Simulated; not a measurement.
**Run report: ScB₂, single-point calculation**

- system: ScB₂ (P6/mmm, 3 atoms in the cell)
- method: DFT PBE, scalar-relativistic, plane waves, PAW; levels and slopes on a dense k mesh at the converged density, no spin polarisation

The structure derives from an entry of the Crystallography Open Database. Figures and captions count atoms from 1; the log counts them from 0 in places.

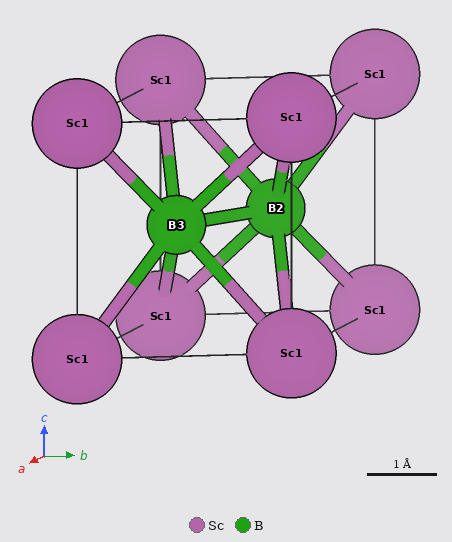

The input geometry (ball-and-stick view of the cell of the calculation, seen slightly off an axis; atoms are numbered from 1 in the order of the input). Near neighbours in the crystal (not all of them lie inside the picture): Sc has 12 B at 2.53 Å; B has 3 B at 1.82 Å and 6 Sc at 2.53 Å.

## Input
```yaml
crystal:
  lattice:
    - [3.15, 0.0, 0.0]
    - [-1.575, 2.72798002, 0.0]
    - [0.0, 0.0, 3.52]
  atoms:
    - { symbol: Sc, position: [0.0, 0.0, 0.0] }
    - { symbol: B, position: [0.33333333, 0.66666667, 0.5] }
    - { symbol: B, position: [0.66666667, 0.33333333, 0.5] }
basis:
  ecutwfc: 420
kpoints:
  mp_grid: { grid: [18, 18, 12] }
hamiltonian:
  xc: pbe
  pseudopotentials: { kind: paw }
scf:
  occupations: { method: gaussian, width: 0.05 }
output:
  forces: true
  eigenvalues: true
  eigenstates:
    nscf_kmesh: { grid: [30, 30, 24] }
    top_band: c6
    de_dk: true
    localisation: true
  stress: true
checkpoint:
  write: ck
  compress: false
  write_wavefunctions: false
  write_every: 100000
```

Hardware: 1 thread of Arm Neoverse N1, 98 GiB of memory available, shared host.

Command:
```bash
dft run input.yaml --threads 1 --pin off --max-ram 3072MiB --backend cpu --events-out ev --progress --plain --runs-dir out
```

## What the program printed
```
Engine: dft, aarch64-unknown-linux-gnu
Pseudopotentials: kind: paw
Pseudopotential: Sc, paw, valence charge 11, recommended cutoff 420 eV (normal), Sc.paw
Pseudopotential: B, paw, valence charge 3, recommended cutoff 420 eV (normal), B.paw
Functional definition: PBE
  parameter kappa = 0.804
  parameter beta = 0.06672455060314922
  exchange = pbe_x(kappa = kappa, mu = beta*pi^2/3)
  correlation = pbe_c(beta = beta)
Crystal: 3 atoms, lattice volume = 30.248 Å³
Basis set: ecut = 420 eV, 563 PW (Γ), exchange–correlation on 48×48×48 points (8 copies of the dense FFT grid, shifted against one another)
Bands: 13, of which v1, the nominal top of the filled ones, is band 9 counted from 1 (8 counted from 0)
Symmetry: 24 space group operations
Space group: P6/mmm (ITA 191), of the structure as read, at distance tolerance 3.1e-5 Å
k-points: 259 of 3888
Non-local potential: Sc, projectors of the file, l = 0: 3, l = 1: 2, l = 2: 3, l = 3: 1
Non-local potential: B, projectors of the file, l = 0: 2, l = 1: 2, l = 2: 1
PAW form: soft (Blöchl's): semilocal exchange-correlation on the pseudo side does not see the compensation charge
PAW one-centre angular grid: Sc, 590 points (default); XC on 64 Gauss nodes
PAW one-centre angular grid: B, 110 points (default); XC on 64 Gauss nodes
Initial density: superposition of atomic densities (neutral atoms: chi_scale 0, normalization atom), corrected by the library's trained network
Initial wavefunctions: pseudopotential atomic-orbital guess
Functional: x = pbe(κ = 0.804, μ = 0.2195149727645171), c = pbe(β = 0.06672455060314922)
SCF iter   1: F=—  HF=-2450.168757 eV  |F-HF|=—  |Δ(HF+E_count)|=         —  Δρ=2.11e-3  dr2=2.71e-3  ethr=1.77e-3  ⟨swp⟩=4.3  Hψ=16055  notcnv=0
preconditioner: auto → none  [metal: Δε(μ)=0.027 eV  Ē_g=8.309 eV  σ=0.050 eV  W_gap=0.29  n_scr=8 (ndim 8)  ℏωp=20.3 eV  f_vac=0.000  D(μ)=0.97/eV (n_scr^D=8)  sad-step TF]
SCF iter   2: F=—  HF=-2450.168235 eV  |F-HF|=—  |Δ(HF+E_count)|=   5.22e-4  Δρ=1.53e-3  dr2=1.56e-3  ethr=1.60e-5  ⟨swp⟩=1.0  Hψ=5440  notcnv=0
SCF iter   3: F=—  HF=-2450.167881 eV  |F-HF|=—  |Δ(HF+E_count)|=   3.54e-4  Δρ=1.87e-4  dr2=1.19e-5  ethr=9.18e-6  ⟨swp⟩=2.1  Hψ=4073  notcnv=0
SCF iter   4: F=—  HF=-2450.167866 eV  |F-HF|=—  |Δ(HF+E_count)|=   1.45e-5  Δρ=3.23e-5  dr2=1.67e-7  ethr=7.01e-8  ⟨swp⟩=2.3  Hψ=5106  notcnv=0
SCF iter   5: F=—  HF=-2450.167867 eV  |F-HF|=—  |Δ(HF+E_count)|=   3.88e-7  Δρ=7.72e-6  dr2=1.44e-8  ethr=9.82e-10  ⟨swp⟩=2.0  Hψ=5479  notcnv=0
SCF iter   6: F=—  HF=-2450.167867 eV  |F-HF|=—  |Δ(HF+E_count)|=   4.87e-9  Δρ=2.49e-6  dr2=1.42e-9  ethr=8.47e-11  ⟨swp⟩=2.7  Hψ=5461  notcnv=0
SCF iter   7: F=—  HF=-2450.167867 eV  |F-HF|=—  |Δ(HF+E_count)|=  4.48e-10  Δρ=4.17e-7  dr2=4.03e-11  ethr=8.38e-12  ⟨swp⟩=2.1  Hψ=5304  notcnv=0
SCF iter   8: F=-2450.167867 eV  HF=-2450.167867 eV  |F-HF|=0.00e0  |Δ(HF+E_count)|=  1.36e-11  Δρ=3.63e-8  dr2=2.98e-13  ethr=1.00e-12  ⟨swp⟩=5.5  Hψ=12447  notcnv=0
SCF 1 converged in 8 iterations: F = -2450.167867 eV  dr2 = 2.98e-13
  greatest PAW one-centre occupation: 0.998 electrons in one spin orbital (limit 2), on the Sc atom at site 0 (counted from 0), in its partial waves of l = 0
```

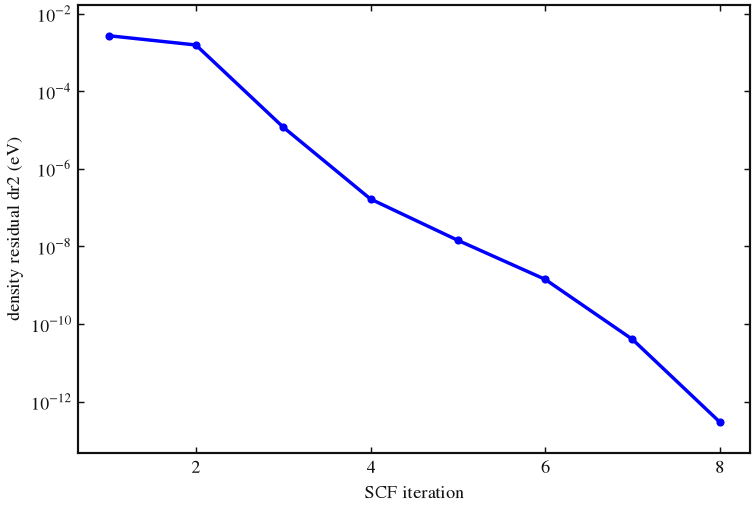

Convergence of the self-consistent field: density residual dr2 against the SCF iteration. The residual falls at every step.

```
NSCF: frozen V_eff on 1183 k-points
SCF converged after 8 iterations
Free energy (F): -2450.167867 eV
Harris-Foulkes:  -2450.167867 eV  (|F-HF|=0.00e0)
Internal energy: -2450.166610 eV  (E = F + TS)
E sigma→0 (E₀):  -2450.167238 eV
Entropy (-TS):   -0.001257 eV (-0.419 meV/atom)
Fermi energy:    12.064040 eV
--- Per-component energies (eV) ---
  E_band       = -92.272149
  E_kinetic    = 361.771744
  E_local      = -736.959556  (includes V_loc(G=0)·N_el)
  E_nonlocal   = 103.785575
  E_hartree    = 254.366669
  E_xc         = -170.881404
  E_vxc        = -208.588418  (∫ρ·V_xc dr)
  E_paw        = -1112.432692  (= ΣΔE_a)
  E_vpaw       = -121.014849  (= ΣTr[D̂ρ^β])
  E_aug_tail   = 0.000002  (compensation charges beyond the density's cutoff)
  E_ewald      = -1149.816947
  E_smearing   = -0.001257  (= −TS)
  E_closure    = 0.000000  (closes the sum)
  Σ components = -2450.167867   (vs F -2450.167867, Δ=0.00e0)
--- Forces (eV/Å), atoms counted from 1 ---
  atom   1  Sc     0.00000000    -0.00000000     0.00000000
  atom   2  B      0.00000000    -0.00000000     0.00000000
  atom   3  B     -0.00000000     0.00000000     0.00000000
  max |Σ_I F_I| component: 3.70e-17 eV/Å
--- Stress (GPa, compression-positive) ---
       -1.133662       0.000000       0.000000
        0.000000      -1.133662       0.000000
        0.000000       0.000000      -0.137198
  P = ⅓ Tr σ = -0.8015 GPa (-8.015 kbar)
--- Band table (eV; the first three rows and the last of 259) ---
  k-point 0: bands = ["-36.2521", "-14.9780", "-14.6677", "-14.6677", "0.4421", "10.4593", "11.1469", "11.1469", "11.6326", "16.1041", "16.1041", "16.8705", "16.8705"]
  k-point 1: bands = ["-36.2514", "-14.9905", "-14.6669", "-14.6669", "0.5192", "9.8514", "11.2042", "11.2042", "12.1974", "15.8264", "15.8264", "16.7313", "16.7313"]
  k-point 2: bands = ["-36.2494", "-15.0243", "-14.6646", "-14.6646", "0.7409", "8.8864", "11.3729", "11.3729", "13.0457", "15.2872", "15.2872", "16.3480", "16.3480"]
  k-point 258: bands = ["-36.1658", "-15.0182", "-14.9875", "-14.9875", "4.9754", "4.9754", "7.8478", "10.5062", "10.5062", "16.5540", "17.8402", "17.8402", "18.2666"]
--- Fermi surface from the table of eigenstates, both spin states counted (twice the sheets' area in a run without spin) ---
  How far the three rows differ hints at the mesh's error and does not bound it.
  reading                E - E_F (eV)   area (Å⁻²)  resistivity times mean free path along x, y, z (Ω·m²), under one mean free path over the surface
  by tetrahedra                0.0069       30.343  9.5050e-16  9.5050e-16  1.1450e-15
  by the states' slopes        0.0013       30.365  9.5359e-16  9.5359e-16  1.1333e-15
  on every second point        0.0159       29.724  9.7188e-16  9.7188e-16  1.1641e-15
```

## Summary

| quantity | value |
| --- | --- |
| outcome | converged |
| space group (tolerance 0.01 Å) | P6/mmm (191) |
| electrons treated | 17 |
| free energy | −2450.1679 eV |
| Fermi energy | 12.064 eV |
| pressure | −0.80 GPa |
| largest force (length of the vector) | under 0.001 eV/Å |
| wall time | 42 s |
| peak memory | 0.51 GiB |
